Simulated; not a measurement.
# Mo$_{3}$Te$_{4}$ (charge −0.25): single-point calculation

Mo$_{3}$Te$_{4}$ (R-3, 14 atoms in the cell, total charge −0.25), computed with DFT PBE, scalar-relativistic, plane waves, PAW, no spin polarisation.

The structure derives from an entry of the Crystallography Open Database. Figures and captions count atoms from 1; the log counts them from 0 in places.

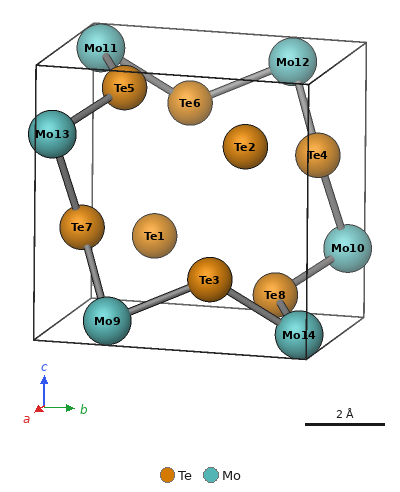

**Figure 1.** The structure as given in the input (ball-and-stick view of the cell of the calculation, seen slightly off an axis; atoms are numbered from 1 in the order of the input). Near neighbours in the crystal (not all of them lie inside the picture): Te has 3 Mo at 2.73 Å; Te has 4 Mo at 2.72 to 2.82 Å; Mo has 4 Mo at 2.70 to 2.79 Å and 5 Te at 2.72 to 2.82 Å.

Input:
```yaml
crystal:
  lattice:
    - [5.0895, 2.938424195, 3.8913333333]
    - [-5.0895, 2.938424195, 3.8913333333]
    - [0.0, -5.8768483901, 3.8913333333]
  atoms:
    - { symbol: Te, position: [0.29112, 0.29112, 0.29112] }
    - { symbol: Te, position: [0.70888, 0.70888, 0.70888] }
    - { symbol: Te, position: [0.87742, 0.61856, 0.24499] }
    - { symbol: Te, position: [0.24499, 0.87742, 0.61856] }
    - { symbol: Te, position: [0.61856, 0.24499, 0.87742] }
    - { symbol: Te, position: [0.12258, 0.38144, 0.75501] }
    - { symbol: Te, position: [0.75501, 0.12258, 0.38144] }
    - { symbol: Te, position: [0.38144, 0.75501, 0.12258] }
    - { symbol: Mo, position: [0.95521, 0.25991, 0.08152] }
    - { symbol: Mo, position: [0.08152, 0.95521, 0.25991] }
    - { symbol: Mo, position: [0.25991, 0.08152, 0.95521] }
    - { symbol: Mo, position: [0.04479, 0.74009, 0.91848] }
    - { symbol: Mo, position: [0.91848, 0.04479, 0.74009] }
    - { symbol: Mo, position: [0.74009, 0.91848, 0.04479] }
total_charge: -0.25
basis:
  ecutwfc: 500
  fft_grid_basis: typed
kpoints:
  mp_grid: { grid: [6, 6, 6] }
hamiltonian:
  xc: pbe
scf:
  occupations: { method: gaussian, width: 0.05 }
output:
  forces: true
  stress: true
  eigenvalues: true
  bader: true
  write_density: true
  volumetric_format: npy
```

Launched with:
```bash
dft run input.yaml --threads 4 --pin off --max-ram 8192MiB --backend cpu --events-out ev --progress --plain --runs-dir out
```

The program's output:
```
Engine: dft, x86_64-unknown-linux-gnu
Pseudopotentials: kind: paw
Pseudopotential: Te, paw, valence charge 16, recommended cutoff 420 eV (normal), Te.paw
Pseudopotential: Mo, paw, valence charge 14, recommended cutoff 420 eV (normal), Mo.paw
Functional definition: PBE
  parameter kappa = 0.804
  parameter beta = 0.06672455060314922
  exchange = pbe_x(kappa = kappa, mu = beta*pi^2/3)
  correlation = pbe_c(beta = beta)
Crystal: 14 atoms, lattice volume = 349.172 Å³
Basis set: ecut = 500 eV, 8901 PW (Γ), exchange–correlation on 108×108×108 points (8 copies of the dense FFT grid, shifted against one another)
Bands: 128, of which v1, the nominal top of the filled ones, is band 106 counted from 1 (105 counted from 0)
Symmetry: 6 space group operations
Space group: R-3 (ITA 148), of the structure as read, at distance tolerance 7.0e-5 Å
k-points: 40 of 216
Non-local potential: Te, projectors of the file, l = 0: 2, l = 1: 2, l = 2: 2, l = 3: 2
Non-local potential: Mo, projectors of the file, l = 0: 3, l = 1: 2, l = 2: 2, l = 3: 1
PAW form: soft (Blöchl's): semilocal exchange-correlation on the pseudo side does not see the compensation charge
PAW one-centre angular grid: Te, 590 points (default); XC on 64 Gauss nodes
PAW one-centre angular grid: Mo, 590 points (default); XC on 64 Gauss nodes
Initial density: superposition of atomic densities (neutral atoms scaled as one to the charged cell's electrons: chi_scale 0, normalization atom), corrected by the library's trained network
Initial wavefunctions: pseudopotential atomic-orbital guess
Functional: x = pbe(κ = 0.804, μ = 0.2195149727645171), c = pbe(β = 0.06672455060314922)
SCF iter   1: F=—  HF=-85576.074199 eV  |F-HF|=—  |Δ(HF+E_count)|=         —  Δρ=5.60e-3  dr2=1.01e-1  ethr=1.77e-3  ⟨swp⟩=6.0  Hψ=18302  notcnv=0  defer=31
preconditioner: auto → LDOS  [metal: Δε(μ)=0.019 eV  Ē_g=6.809 eV  σ=0.050 eV  W_gap=0.20  n_scr=86 (ndim 8)  ℏωp=18.2 eV  f_vac=0.047  D(μ)=7.00/eV (n_scr^D=32)  β→1.0]
SCF iter   2: F=—  HF=-85576.079507 eV  |F-HF|=—  |Δ(HF+E_count)|=   5.31e-3  Δρ=2.14e-3  dr2=2.50e-2  ethr=4.74e-5  ⟨swp⟩=2.7  Hψ=10170  notcnv=0  defer=598
SCF iter   3: F=—  HF=-85576.072998 eV  |F-HF|=—  |Δ(HF+E_count)|=   6.51e-3  Δρ=5.19e-4  dr2=1.33e-3  ethr=1.18e-5  ⟨swp⟩=2.0  Hψ=8588  notcnv=0  defer=598
SCF iter   4: F=—  HF=-85576.072769 eV  |F-HF|=—  |Δ(HF+E_count)|=   2.29e-4  Δρ=1.86e-4  dr2=1.75e-4  ethr=6.28e-7  ⟨swp⟩=2.0  Hψ=8535  notcnv=0  defer=598
SCF iter   5: F=—  HF=-85576.072729 eV  |F-HF|=—  |Δ(HF+E_count)|=   3.95e-5  Δρ=3.62e-5  dr2=3.01e-6  ethr=8.23e-8  ⟨swp⟩=2.0  Hψ=7333  notcnv=0  defer=598
SCF iter   6: F=—  HF=-85576.073119 eV  |F-HF|=—  |Δ(HF+E_count)|=   3.90e-4  Δρ=1.09e-5  dr2=4.53e-7  ethr=1.42e-9  ⟨swp⟩=2.0  Hψ=8560  notcnv=0  defer=598
SCF iter   7: F=-85576.073119 eV  HF=-85576.073119 eV  |F-HF|=1.14e-8  |Δ(HF+E_count)|=   2.01e-7  Δρ=3.48e-6  dr2=5.11e-8  ethr=4.71e-11  ⟨swp⟩=11.2  Hψ=23200  notcnv=0
SCF 1 converged in 7 iterations: F = -85576.073119 eV  dr2 = 5.11e-8
  greatest PAW one-centre occupation: 0.998 electrons in one spin orbital (limit 2), on the Mo atom at site 13 (counted from 0), in its partial waves of l = 0
SCF converged after 7 iterations
Free energy (F): -85576.073119 eV
Harris-Foulkes:  -85576.073119 eV  (|F-HF|=1.14e-8)
Internal energy: -85576.064041 eV  (E = F + TS)
E sigma→0 (E₀):  -85576.068580 eV
Entropy (-TS):   -0.009078 eV (-0.648 meV/atom)
Fermi energy:    12.248527 eV
--- Per-component energies (eV) ---
  E_band       = -2658.137721
  E_kinetic    = 4110.600020
  E_local      = -19376.587281  (includes V_loc(G=0)·N_el)
  E_nonlocal   = -1616.493233
  E_hartree    = 10176.696048
  E_xc         = -2101.997176
  E_vxc        = -2216.541459  (∫ρ·V_xc dr)
  E_paw        = -56512.891047  (= ΣΔE_a)
  E_vpaw       = -3912.513909  (= ΣTr[D̂ρ^β])
  E_aug_tail   = -0.000305  (compensation charges beyond the density's cutoff)
  E_ewald      = -20255.391066
  E_smearing   = -0.009078  (= −TS)
  E_closure    = -0.000000  (closes the sum)
  E_deformation_potential = -4.553433  (in the stress; not in F)
  Σ components = -85576.073119   (vs F -85576.073119, Δ=0.00e0)
--- Forces (eV/Å), atoms counted from 1 ---
  atom   1  Te     0.00000000    -0.00000000     0.24797140
  atom   2  Te    -0.00000000     0.00000000    -0.24797140
  atom   3  Te    -0.01836139    -0.16785352     0.03504259
  atom   4  Te     0.15454611     0.06802533     0.03504259
  atom   5  Te    -0.13618472     0.09982819     0.03504259
  atom   6  Te     0.01836139     0.16785352    -0.03504259
  atom   7  Te    -0.15454611    -0.06802533    -0.03504259
  atom   8  Te     0.13618472    -0.09982819    -0.03504259
  atom   9  Mo     0.16784921    -0.01109967    -0.13295388
  atom  10  Mo    -0.07431201     0.15091151    -0.13295388
  atom  11  Mo    -0.09353720    -0.13981185    -0.13295388
  atom  12  Mo    -0.16784921     0.01109967     0.13295388
  atom  13  Mo     0.07431201    -0.15091151     0.13295388
  atom  14  Mo     0.09353720     0.13981185     0.13295388
  max |Σ_I F_I| component: 6.94e-17 eV/Å
--- Stress (GPa, compression-positive) ---
        2.587880       0.000001       0.000000
       -0.000001       2.587880      -0.000000
        0.000000      -0.000000       2.835169
  P = ⅓ Tr σ = 2.6703 GPa (26.703 kbar)
--- Band table (eV; the first three rows and the last of 40) ---
  k-point 0: bands = ["-48.4012", "-48.3088", "-48.2806", "-48.2806", "-48.2368", "-48.2368", "-24.4652", "-24.4650", "-24.4650", "-24.4623", "-24.4596", "-24.4596", "-24.4543", "-24.4515", "-24.4515", "-24.4507", "-24.4507", "-24.4507", "-24.4447", "-24.4416", "-24.4404", "-24.4404", "-24.4391", "-24.4391", "-24.4069", "-24.4069", "-24.4059", "-24.4047", "-24.4047", "-24.4036", "-24.4001", "-24.3996", "-24.3976", "-24.3976", "-24.3970", "-24.3970", "-24.2934", "-24.2934", "-24.2932", "-24.2932", "-24.2761", "-24.2761", "-24.2756", "-24.2756", "-24.2688", "-24.2684", "-22.8845", "-22.7587", "-22.7086", "-22.7056", "-22.7056", "-22.6996", "-22.6996", "-22.3989", "-22.3989", "-22.3428", "-22.1985", "-22.1985", "-22.1929", "-22.1854", "-22.1054", "-22.1054", "-22.1043", "-22.1043", "-0.2946", "1.0586", "1.0586", "1.2540", "1.3981", "1.4045", "1.4045", "1.7959", "7.0064", "7.0064", "7.2351", "7.6428", "7.6428", "7.7635", "8.2306", "8.2306", "8.2612", "8.2863", "8.6637", "8.6637", "9.0001", "9.2725", "9.2725", "9.5339", "9.7403", "9.7403", "10.3340", "10.5060", "10.5367", "10.5367", "10.7818", "10.7962", "10.7962", "10.8421", "10.8421", "11.2563", "11.3247", "11.3247", "11.6020", "12.0187", "12.0187", "12.1531", "12.8695", "12.8695", "13.8325", "13.8325", "13.8436", "13.8436", "14.0110", "14.3832", "14.6260", "14.9232", "14.9232", "15.1076", "15.1076", "15.1907", "15.5683", "15.5683", "15.5749", "15.8049", "15.8049", "16.6088", "16.8421", "17.6951"]
  k-point 1: bands = ["-48.4011", "-48.3089", "-48.2808", "-48.2806", "-48.2368", "-48.2366", "-24.4666", "-24.4653", "-24.4643", "-24.4616", "-24.4596", "-24.4594", "-24.4543", "-24.4518", "-24.4515", "-24.4508", "-24.4507", "-24.4504", "-24.4447", "-24.4413", "-24.4412", "-24.4403", "-24.4390", "-24.4381", "-24.4069", "-24.4068", "-24.4058", "-24.4049", "-24.4046", "-24.4036", "-24.4001", "-24.3995", "-24.3980", "-24.3979", "-24.3968", "-24.3967", "-24.2934", "-24.2934", "-24.2932", "-24.2931", "-24.2761", "-24.2761", "-24.2756", "-24.2756", "-24.2688", "-24.2684", "-22.8839", "-22.7593", "-22.7090", "-22.7088", "-22.7050", "-22.6997", "-22.6966", "-22.3990", "-22.3984", "-22.3431", "-22.1989", "-22.1983", "-22.1939", "-22.1843", "-22.1094", "-22.1060", "-22.1039", "-22.1005", "-0.2306", "0.9304", "1.0864", "1.2252", "1.3351", "1.4243", "1.4931", "1.7769", "6.9907", "7.0489", "7.3501", "7.5714", "7.6351", "7.7710", "8.0200", "8.1552", "8.2343", "8.5198", "8.7496", "8.7842", "9.0721", "9.2593", "9.3251", "9.5344", "9.6742", "9.7888", "10.1324", "10.5153", "10.5797", "10.6245", "10.6995", "10.7241", "10.8101", "10.8887", "10.9373", "11.1531", "11.3587", "11.3765", "11.5499", "12.0005", "12.0258", "12.1680", "12.7113", "12.8177", "13.6967", "13.8102", "13.8839", "14.0060", "14.1006", "14.4074", "14.6181", "14.8275", "14.9775", "15.0139", "15.0680", "15.1243", "15.3950", "15.5510", "15.6082", "15.8053", "15.8964", "16.5401", "16.9359", "17.3320"]
  k-point 2: bands = ["-48.4008", "-48.3092", "-48.2813", "-48.2806", "-48.2368", "-48.2362", "-24.4679", "-24.4659", "-24.4642", "-24.4606", "-24.4597", "-24.4588", "-24.4542", "-24.4526", "-24.4514", "-24.4510", "-24.4508", "-24.4499", "-24.4448", "-24.4421", "-24.4408", "-24.4402", "-24.4386", "-24.4369", "-24.4070", "-24.4067", "-24.4058", "-24.4053", "-24.4045", "-24.4037", "-24.3998", "-24.3992", "-24.3987", "-24.3982", "-24.3966", "-24.3964", "-24.2935", "-24.2934", "-24.2932", "-24.2929", "-24.2761", "-24.2760", "-24.2757", "-24.2756", "-24.2687", "-24.2684", "-22.8828", "-22.7604", "-22.7120", "-22.7098", "-22.7033", "-22.7000", "-22.6941", "-22.3992", "-22.3974", "-22.3436", "-22.1998", "-22.1976", "-22.1952", "-22.1829", "-22.1127", "-22.1066", "-22.1035", "-22.0973", "-0.0497", "0.6225", "1.1575", "1.2576", "1.2979", "1.3957", "1.5430", "1.7408", "7.0027", "7.0851", "7.3759", "7.4362", "7.6999", "7.8725", "8.0047", "8.1264", "8.2900", "8.6417", "8.6729", "8.9564", "9.1781", "9.2546", "9.3961", "9.6192", "9.7194", "9.8308", "10.0793", "10.3129", "10.4633", "10.5669", "10.6263", "10.7193", "10.8076", "10.9505", "11.0159", "11.1764", "11.3086", "11.4306", "11.5246", "11.9488", "12.0284", "12.1707", "12.5363", "12.6573", "13.6599", "13.7492", "13.9450", "14.1748", "14.2493", "14.4447", "14.6044", "14.7374", "14.7760", "14.9089", "15.0159", "15.1665", "15.2612", "15.4546", "15.5722", "15.7935", "15.9000", "16.6455", "17.0814", "17.1893"]
  k-point 39: bands = ["-48.3998", "-48.3101", "-48.2819", "-48.2819", "-48.2355", "-48.2355", "-24.4726", "-24.4631", "-24.4631", "-24.4606", "-24.4606", "-24.4582", "-24.4548", "-24.4548", "-24.4519", "-24.4519", "-24.4505", "-24.4498", "-24.4443", "-24.4412", "-24.4412", "-24.4381", "-24.4381", "-24.4339", "-24.4074", "-24.4074", "-24.4056", "-24.4050", "-24.4047", "-24.4047", "-24.3999", "-24.3999", "-24.3985", "-24.3985", "-24.3964", "-24.3958", "-24.2933", "-24.2933", "-24.2930", "-24.2930", "-24.2760", "-24.2760", "-24.2758", "-24.2758", "-24.2686", "-24.2685", "-22.8762", "-22.7644", "-22.7127", "-22.7116", "-22.7116", "-22.6933", "-22.6933", "-22.3961", "-22.3961", "-22.3470", "-22.2019", "-22.1957", "-22.1957", "-22.1791", "-22.1182", "-22.1182", "-22.0938", "-22.0938", "0.9208", "0.9208", "0.9830", "1.0253", "1.0430", "1.0430", "1.2390", "1.2926", "7.3060", "7.3420", "7.5424", "7.5424", "7.6603", "8.2320", "8.2320", "8.2766", "8.4604", "8.4604", "8.7438", "9.2863", "9.4137", "9.4137", "9.6652", "9.6652", "9.9620", "10.0472", "10.0683", "10.0683", "10.0942", "10.0942", "10.7001", "10.7001", "10.8143", "10.8143", "10.9767", "11.0962", "11.3814", "11.5105", "11.5440", "11.5440", "11.6205", "11.6205", "12.3249", "12.3249", "13.7136", "13.7136", "14.1030", "14.1064", "14.1700", "14.1700", "14.5067", "14.6127", "14.6162", "14.6162", "14.7742", "14.7742", "15.1226", "15.4428", "15.4428", "16.1826", "16.2797", "16.2797", "17.4154", "17.7737"]
--- Bader charges: 14 sites ---
  site symbol  charge [e]  shift [e]
     0     Te     -0.3322     0.0004
     1     Te     -0.3322     0.0004
     2     Te     -0.4038     0.0004
     3     Te     -0.4038     0.0004
     4     Te     -0.4038     0.0004
     5     Te     -0.4038     0.0004
     6     Te     -0.4038     0.0004
     7     Te     -0.4038     0.0004
     8     Mo      0.4729     0.0005
     9     Mo      0.4729     0.0005
    10     Mo      0.4729     0.0005
    11     Mo      0.4729     0.0005
    12     Mo      0.4729     0.0005
    13     Mo      0.4729     0.0005
  estimated error of the sums over rays = 4.6e-4 e
```

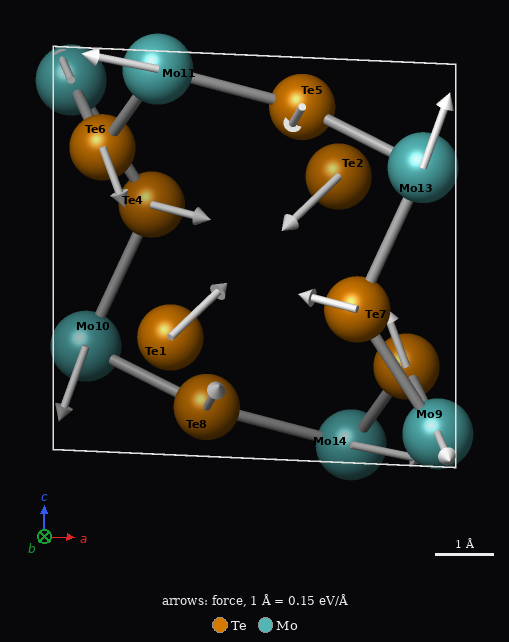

**Figure 2.** Forces on the atoms as white arrows (ball-and-stick view of the cell of the calculation, along the b axis; atoms are numbered from 1 in the order of the input). The largest act on Te1, Te2 (0.25 eV/Å); all 6 Mo atoms (0.21 eV/Å); Te3, Te4, Te5, Te6, Te7, Te8 (0.17 eV/Å). The geometry is not a stationary point of this energy.

Results in brief:

```csv
quantity,value
outcome,converged
space group (tolerance 0.01 Å),R-3 (148)
electrons treated,212.250
free energy,−85576.0731 eV
Fermi energy,12.249 eV
gap on the k-point mesh,none (metallic)
pressure,2.67 GPa
largest force (length of the vector),0.248 eV/Å
hardware,"4 threads of Intel Xeon (Granite Rapids), 32 GiB of memory available, shared host"
wall time,38 s (CPU time 2.5 min)
peak memory,2.5 GiB
```
